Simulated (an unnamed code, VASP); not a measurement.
**MgSe: VASP beside the unnamed code**

One calculation is typed for both programs; each brings its own data sets and cutoff. How far apart do they land?

Main program and level: unnamed code; plane waves, with VASP 6.6.1 beside it; single point at PBEsol.

The database entry behind the starting cell differs from later determinations by our own check (0.1 to 0.3 % short, probably kX units), so it need not match the best structure at ambient conditions.

## Step 1: The starting structure

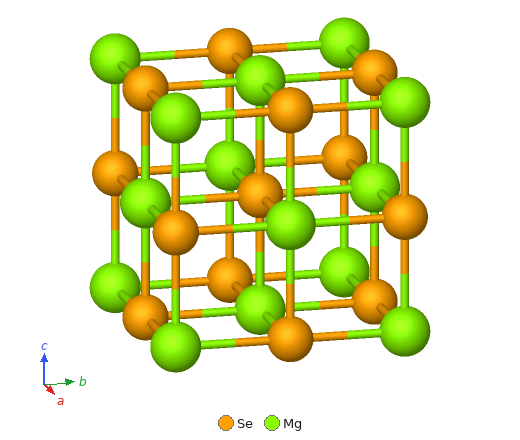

The cell as given, slightly off an axis (selenium orange, magnesium green). This picture shows the conventional cell, with its axes. Some periodic images of atoms are drawn too.

## Step 2: unnamed code: single point, PBEsol

The unnamed code runs on its default PAW (the set named soft_2) files.

A single point gives forces, pressure and levels at one fixed geometry, so differences don't come from the geometry; what else differs is listed under the comparison.

The input, input.yaml:

```yaml
crystal:
  lattice:
    - [0.0, 2.7255, 2.7255]
    - [2.7255, 0.0, 2.7255]
    - [2.7255, 2.7255, 0.0]
  atoms:
    - { symbol: Se, position: [0.5, 0.5, 0.5] }
    - { symbol: Mg, position: [0.0, 0.0, 0.0] }
hamiltonian:
  xc: pbesol
  pseudopotentials: { kind: paw }
kpoints:
  mp_grid: { grid: [8, 8, 8] }
scf:
  occupations: { method: gaussian, width: 0.05 }
  n_extra_bands: 4
output:
  forces: true
  stress: true
  eigenvalues: true
  write_density: true
  write_potential: true
  elf: true
  volumetric_format: npy
```

Started as:

```sh
$ dft run input.yaml --threads 2 --pin off --max-ram 4608MiB --backend cpu --events-out ev --progress --plain --runs-dir out
```

Numbers of over 12 decimals in the logs are rounded to 6 here.

The program printed:

```text
scf.n_extra_bands = 4 over 13 filled bands (N_el = 26.0): the run solves 17 bands
Engine: dft, x86_64-unknown-linux-gnu
Pseudopotentials: kind: paw
Pseudopotential: Se, paw, valence charge 16, recommended cutoff 420 eV (normal), Se.paw
Pseudopotential: Mg, paw, valence charge 10, recommended cutoff 420 eV (normal), Mg.paw
Functional definition: PBEsol
  exchange = pbesol_x
  correlation = pbesol_c
Crystal: 2 atoms, lattice volume = 40.492 Å³
Basis set: ecut = 420 eV, 749 PW (Γ), exchange–correlation on 54×54×54 points (8 copies of the dense FFT grid, shifted against one another)
Bands: 17, of which v1, the nominal top of the filled ones, is band 13 counted from 1 (12 counted from 0)
Symmetry: 48 space group operations
Space group: Fm-3m (ITA 225), of the structure as read, at distance tolerance 3.4e-5 Å
k-points: 29 of 512
Non-local potential: Se, projectors of the file, l = 0: 2, l = 1: 2, l = 2: 3, l = 3: 1
Non-local potential: Mg, projectors of the file, l = 0: 3, l = 1: 2, l = 2: 1
PAW form: soft (Blöchl's): semilocal exchange-correlation on the pseudo side does not see the compensation charge
PAW frozen core: Se, regenerated for the run's functional, and the local potential with it (the file was generated under x = pbe(κ = 0.804, μ = 0.219515), c = pbe(β = 0.066725))
PAW frozen core: Mg, regenerated for the run's functional, and the local potential with it (the file was generated under x = pbe(κ = 0.804, μ = 0.219515), c = pbe(β = 0.066725))
PAW one-centre angular grid: Se, 590 points (default); XC on 64 Gauss nodes
PAW one-centre angular grid: Mg, 110 points (default); XC on 64 Gauss nodes
Initial density: superposition of atomic densities (neutral atoms: chi_scale 0, normalization atom), corrected by the library's trained network
Initial wavefunctions: pseudopotential atomic-orbital guess
Functional: x = pbesol(κ = 0.804, μ = 0.123457), c = pbesol(β = 0.046)
SCF iter   1: F=—  HF=-7338.785705 eV  |F-HF|=—  |Δ(HF+E_count)|=         —  Δρ=2.52e-3  dr2=3.13e-3  ethr=1.77e-3  ⟨swp⟩=5.7  Hψ=2393  notcnv=0
preconditioner: auto → none  [insulator: Δε(μ)=1.737 eV  Ē_g=11.215 eV  σ=0.050 eV  W_gap=1.00  n_scr=14 (ndim 8)  ℏωp=16.5 eV  f_vac=0.000  D(μ)=0.00/eV (n_scr^D=0)  ε∞_Penn≈3.2]
SCF iter   2: F=—  HF=-7338.783843 eV  |F-HF|=—  |Δ(HF+E_count)|=   1.86e-3  Δρ=1.04e-3  dr2=3.20e-4  ethr=1.20e-5  ⟨swp⟩=3.0  Hψ=1139  notcnv=0
SCF iter   3: F=—  HF=-7338.783834 eV  |F-HF|=—  |Δ(HF+E_count)|=   8.79e-6  Δρ=3.02e-4  dr2=1.86e-5  ethr=1.23e-6  ⟨swp⟩=2.5  Hψ=817  notcnv=0
SCF iter   4: F=—  HF=-7338.783843 eV  |F-HF|=—  |Δ(HF+E_count)|=   9.20e-6  Δρ=5.84e-5  dr2=7.51e-7  ethr=7.15e-8  ⟨swp⟩=1.0  Hψ=498  notcnv=0
iter 5 did not close the SCF: its close was put off for the readings that it lacked (scf_convergence_deferred on its scf_iter line)
SCF iter   5: F=-7338.783843 eV  HF=-7338.783843 eV  |F-HF|=6.64e-10  |Δ(HF+E_count)|=   3.06e-7  Δρ=2.31e-6  dr2=1.06e-9  ethr=2.89e-9  ⟨swp⟩=1.1  Hψ=497  notcnv=0
SCF iter   6: F=-7338.783843 eV  HF=-7338.783843 eV  |F-HF|=1.96e-10  |Δ(HF+E_count)|=   1.29e-9  Δρ=6.14e-7  dr2=1.43e-10  ethr=4.08e-12  ⟨swp⟩=4.9  Hψ=2663  notcnv=0
SCF 1 converged in 6 iterations: F = -7338.783843 eV  dr2 = 1.43e-10
  greatest PAW one-centre occupation: 1.000 electrons in one spin orbital (limit 2), on the Mg atom at site 1 (counted from 0), in its partial waves of l = 0
SCF converged after 6 iterations
Free energy (F): -7338.783843 eV
Harris-Foulkes:  -7338.783843 eV  (|F-HF|=1.96e-10)
Internal energy: -7338.783843 eV  (E = F + TS)
E sigma→0 (E₀):  -7338.783843 eV
Fermi energy:    8.562736 eV
--- Per-component energies (eV) ---
  E_band       = -701.618281
  E_kinetic    = 196.916178
  E_local      = -3825.500027  (includes V_loc(G=0)·N_el)
  E_nonlocal   = -497.751820
  E_hartree    = 1685.261544
  E_xc         = -133.552787
  E_vxc        = -137.348788  (∫ρ·V_xc dr)
  E_paw        = -2148.765756  (= ΣΔE_a)
  E_vpaw       = 191.544208  (= ΣTr[D̂ρ^β])
  E_aug_tail   = -0.000610  (compensation charges beyond the density's cutoff)
  E_ewald      = -2616.457878
  E_core_change = 1.067313  (= ΣΔE_core)
  E_smearing   = -0.000000  (= −TS)
  E_closure    = -0.000000  (closes the sum)
  Σ components = -7338.783843   (vs F -7338.783843, Δ=0.00e0)
--- Forces (eV/Å), atoms counted from 1 ---
  atom   1  Se    -0.00000000     0.00000000     0.00000000
  atom   2  Mg    -0.00000000     0.00000000    -0.00000000
  max |Σ_I F_I| component: 1.31e-30 eV/Å
--- Stress (GPa, compression-positive) ---
       -0.045543       0.000000      -0.000000
       -0.000000      -0.045543      -0.000000
        0.000000      -0.000000      -0.045543
  P = ⅓ Tr σ = -0.0455 GPa (-0.455 kbar)
--- Band table (eV; the first three rows and the last of 29) ---
  k-point 0: bands = [... 9 lower, -5.2975, 7.6754, 7.6754, 7.6754, 10.1745, 15.0304, 15.0304, 15.0304]
  k-point 1: bands = [... 9 lower, -5.1635, 6.4372, 7.5733, 7.5733, 11.1527, 14.6985, 15.2594, 15.2594]
  k-point 2: bands = [... 9 lower, -4.8045, 4.6320, 7.3527, 7.3527, 11.7004, 14.7093, 14.7093, 15.3789]
  k-point 28: bands = [... 9 lower, -3.8120, 4.3250, 4.3250, 5.1053, 12.2069, 14.6055, 15.1602, 15.1602]
```

Wall time 2 s (2 threads of AMD EPYC 7B13 (Zen 3), shared host); peak memory 0.37 GiB; 2.6 s of CPU time.

The column dr2 measures how far the density is from self-consistency, as an energy; F and HF (Harris–Foulkes) agree once it is small.

The run ends at a pressure of -0.05 GPa.

## Step 3: VASP: single point, PBEsol

The same cell, functional, mesh and smearing now go to VASP, with its own data sets and cutoff.

Lines of VASP's logs that name or quote its potential files are left out.

The input, INCAR:

```
SYSTEM = MgSe
PREC = Accurate
ENCUT = 400
EDIFF = 1E-05
NELM = 100
ISMEAR = 0
SIGMA = 0.05
LREAL = .FALSE.
ALGO = Normal
GGA = PS
NBANDS = 10
LORBIT = 11
LWAVE = .FALSE.
LCHARG = .FALSE.
KPAR = 4
```

The input, POSCAR:

```
MgSe
1.0
    0.0000000000      2.7255000000      2.7255000000
    2.7255000000      0.0000000000      2.7255000000
    2.7255000000      2.7255000000      0.0000000000
Se Mg
1 1
Direct
    0.5000000000      0.5000000000      0.5000000000
    0.0000000000      0.0000000000      0.0000000000
```

The input, KPOINTS:

```
Automatic mesh
0
Gamma
8 8 8
0 0 0
```

The projector-augmented-wave data sets are Se and Mg (PBE family, release 64).

Started as:

```sh
$ mpirun -np 4 vasp_std
```

The program printed:

```text
[banner, memory and clock lines left out]
running    4 mpi-ranks, on    1 nodes
 distrk:  each k-point on    1 cores,    4 groups
 distr:  one band on    1 cores,    1 groups

 POSCAR found type information on POSCAR SeMg
 POSCAR found :  2 types and       2 ions
|                                                                             |
|               ----> ADVICE to this user running VASP <----                  |
|                                                                             |
|     You enforced a specific xc type in the INCAR file but a different       |
|     [... a line on the potential file left out ...]
|     I HOPE YOU KNOW WHAT YOU ARE DOING!                                     |
|                                                                             |

 LDA part: xc-table for (Slater+PW92), standard interpolation
 POSCAR, INCAR and KPOINTS ok, starting setup
 FFT: planning ... GRIDC
 FFT: planning ... GRID_SOFT
 FFT: planning ... GRID
 WAVECAR not read
 entering main loop
       N       E                     dE             d eps       ncg     rms          rms(c)
DAV:   1     0.170721499088E+02    0.17072E+02   -0.30087E+03   628   0.513E+02
DAV:   2    -0.737453674761E+01   -0.24447E+02   -0.23403E+02   726   0.885E+01
DAV:   3    -0.840045933205E+01   -0.10259E+01   -0.10250E+01   696   0.197E+01
DAV:   4    -0.840544970228E+01   -0.49904E-02   -0.49901E-02   680   0.164E+00
DAV:   5    -0.840548067575E+01   -0.30973E-04   -0.30973E-04   680   0.123E-01    0.293E+00
DAV:   6    -0.815328631536E+01    0.25219E+00   -0.44912E-01   610   0.266E+00    0.183E+00
DAV:   7    -0.810773858794E+01    0.45548E-01   -0.19449E-01   636   0.185E+00    0.880E-01
DAV:   8    -0.810541988155E+01    0.23187E-02   -0.81572E-03   642   0.492E-01    0.226E-01
DAV:   9    -0.810533309113E+01    0.86790E-04   -0.25866E-04   646   0.884E-02    0.118E-01
DAV:  10    -0.810532850295E+01    0.45882E-05   -0.13087E-04   648   0.491E-02    0.288E-02
DAV:  11    -0.810532591713E+01    0.25858E-05   -0.94590E-06   336   0.147E-02
   1 F= -.81053259E+01 E0= -.81053259E+01  d E =-.106622E-16
```

Parts of OUTCAR (step 3):

```text
ion  position               nearest neighbor table
   1  0.500  0.500  0.500-   2 2.73   2 2.73   2 2.73   2 2.73   2 2.73   2 2.73
   2  0.000  0.000  0.000-   1 2.73   1 2.73   1 2.73   1 2.73   1 2.73   1 2.73

  LATTYP: Found a face centered cubic cell.
 ALAT       =     5.4510000000

 Subroutine GETGRP returns: Found 48 space group operations
 (whereof 48 operations were pure point group operations)

The static configuration has the point symmetry O_h .

 Found     29 irreducible k-points:

   k-points           NKPTS =     29   k-points in BZ     NKDIM =     29   number of bands    NBANDS=     10

   dimension x,y,z NGX =    28 NGY =   28 NGZ =   28
   dimension x,y,z NGXF=    56 NGYF=   56 NGZF=   56

   ENCUT  =  400.0 eV  29.40 Ry    5.42 a.u.   6.29  6.29  6.29*2*pi/ulx,y,z

   NELECT =       8.0000    total number of electrons

 k-points in reciprocal lattice and weights: Automatic mesh
   0.00000000  0.00000000  0.00000000       0.002
   0.12500000  0.00000000  0.00000000       0.016
   0.25000000  0.00000000  0.00000000       0.016
   0.37500000  0.00000000  0.00000000       0.016
   0.50000000  0.00000000  0.00000000       0.008
   0.12500000  0.12500000  0.00000000       0.012
   0.25000000  0.12500000  0.00000000       0.047
   0.37500000  0.12500000  0.00000000       0.047
   0.50000000  0.12500000  0.00000000       0.047
[...]
-0.37500000  0.50000000  0.12500000       0.023
  -0.25000000  0.50000000  0.25000000       0.012

 average (electrostatic) potential at core
       1 -53.6289       2 -37.6977

 E-fermi :   3.4198

 k-point     1 :       0.0000    0.0000    0.0000
  band No.  band energies     occupation
      1      -9.8272      2.00000
      2       3.1442      2.00000
      3       3.1442      2.00000
      4       3.1442      2.00000
      5       5.6445      0.00000
      6      10.4766      0.00000
      7      10.4766      0.00000
      8      10.4766      0.00000
      9      13.0851      0.00000
    ...

 k-point     2 :       0.1250    0.0000    0.0000
  band No.  band energies     occupation
      1      -9.6936      2.00000
      2       1.9035      2.00000
      3       3.0416      2.00000
      4       3.0416      2.00000
      5       6.6223      0.00000
      6      10.1521      0.00000
      7      10.7062      0.00000
      8      10.7062      0.00000
      9      12.0638      0.00000
    ...

 k-point     3 :       0.2500    0.0000    0.0000
  band No.  band energies     occupation
      1      -9.3353      2.00000
      2       0.0946      2.00000
      3       2.8200      2.00000
      4       2.8200      2.00000
      5       7.1640      0.00000
      6      10.1570      0.00000
      7      10.1570      0.00000
      8      10.8454      0.00000
      9      12.6622      0.00000
    ...

  Total       -0.0344719     -0.0344719     -0.0344719     -0.0000000     -0.0000000      0.0000000
  in kB       -1.3639787     -1.3639787     -1.3639787     -0.0000000     -0.0000000      0.0000000
  external PRESSURE =      -1.3639787 kB  Pullay stress =       0.0000000 kB

  energy-cutoff  :      400.00
  volume of cell :       40.49
      direct lattice vectors                 reciprocal lattice vectors
     0.000000000  2.725500000  2.725500000    -0.183452578  0.183452578  0.183452578
     2.725500000  0.000000000  2.725500000     0.183452578 -0.183452578  0.183452578
     2.725500000  2.725500000  0.000000000     0.183452578  0.183452578 -0.183452578

 POSITION                                       TOTAL-FORCE (eV/Angst)
 -----------------------------------------------------------------------------------
      2.72550      2.72550      2.72550         0.000000      0.000000      0.000000
      0.00000      0.00000      0.00000        -0.000000     -0.000000     -0.000000
 -----------------------------------------------------------------------------------
    total drift:                                0.000000      0.000000      0.000000

  FREE ENERGIE OF THE ION-ELECTRON SYSTEM (eV)
  ---------------------------------------------------
  free  energy   TOTEN  =        -8.1053259171 eV

  energy  without entropy=       -8.1053259171  energy(sigma->0) =       -8.10532592

 total charge
# of ion       s       p       d       tot
------------------------------------------
    1        1.436   2.493   0.012   3.941
    2        0.142   0.122   0.034   0.298
--------------------------------------------------
tot          1.578   2.615   0.046   4.239

[... 3 further parts left out ...]
```

The run ends at a pressure of -0.14 GPa.

## Step 4: Side by side

Known differences besides the PAW data sets themselves: the data sets hold 26 valence electrons in the unnamed code (default PAW (the set named soft_2) files) and 8 in VASP; the cutoff is 420 eV in the unnamed code and 400 eV in VASP; the unnamed code makes its cores anew for this functional, VASP keeps those of its PBE data sets; VASP leaves aspherical gradient terms in its spheres out (LASPH is not set), the unnamed code keeps them. Total energies have different zeros and are not compared.

The two programs side by side:

| quantity | unnamed code | VASP | difference |
| --- | --- | --- | --- |
| pressure (GPa) | -0.05 | -0.14 | +0.09 |
| gap on the k mesh (eV) | 1.775 | 1.762 | +0.013 |

## Step 5: Results

| Property | Result |
| --- | --- |
| difference in gap on the k mesh (single point, PBEsol) | 0.013 eV |

What this shows: The difference in gap on the k mesh is 0.013 eV (single point, PBEsol), within the 0.08 eV picked in this series as the mark of a large difference. Differences of this kind measure data sets and numerical settings, not the functional's error against experiment.

[Lines on the potential files, build, host, timing and source positions are cut from VASP's logs without a mark.]

[Logs are printed without paths, hosts, clocks, repeated set-up lines and the standing remarks that a program may print on its own settings, such as how far it seeks lower states.]

[Hosts, paths, dates, database ids (printed as entryN), source tags and the programs' standing remarks are cut or masked in the printed files.]
